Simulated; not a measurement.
# Real and imaginary parts of ε for TiO₂

Rutile (TiO₂), space group P4₂/mnm (No. 136), with a = 4.592 Å and c = 2.957 Å. The run used PBEsol and spin–orbit coupling, from independent transitions between the bands, on a mesh of 6 × 6 × 10 k-points with the bands interpolated in between, with Gaussian lines of 0.17 eV full width.

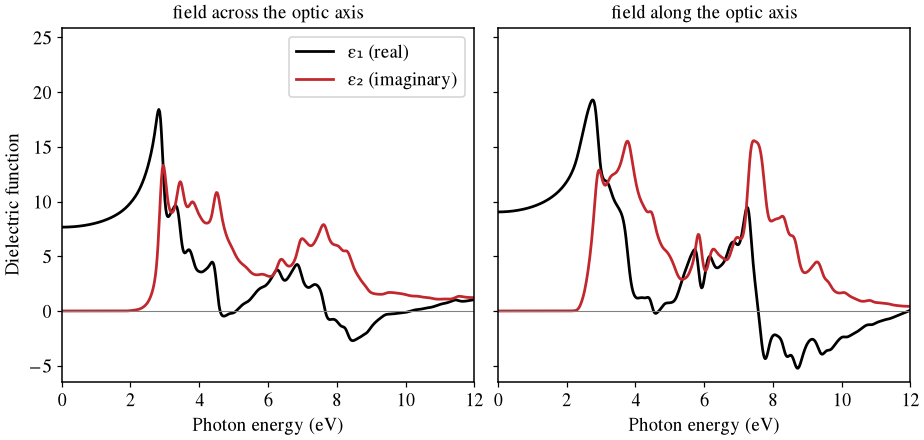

With the ions held still, the dielectric constant at zero frequency is 7.66 with the field across the optic axis; its root, 2.77, is the refractive index between the lattice vibrations and the gap. ε₂ is largest at 3.0 eV, where it reaches 13.3, with further clear peaks at 3.4, 4.5 and 7.6 eV. ε₁ first turns negative at 4.6 eV. With the field along the optic axis, ε₁ starts from 9.05 (an index of 3.01). ε₂ is largest at 7.5 eV (15.6) and almost as large at 3.8 eV, with further clear peaks at 2.9 and 5.8 eV. The smallest vertical gap is 1.86 eV, yet ε₂ stays very small up to about 2.3 eV: the transitions in between are weak.

Excitons are missing, so measured absorption is stronger near its onset. Local fields are left out too. PBEsol as a rule gives too small a gap, so direct absorption probably starts at a higher energy in the real crystal.

Unless a measurement is named, the values are calculated.

Measured cost: 6.9 min on 4 threads of Arm Neoverse N1, shared host (SCF, optical response and bands, PBEsol, spin-orbit, TiO2, 6 atoms, k-mesh 5×5×8, cutoff 420 eV, dense mesh 6×6×10).
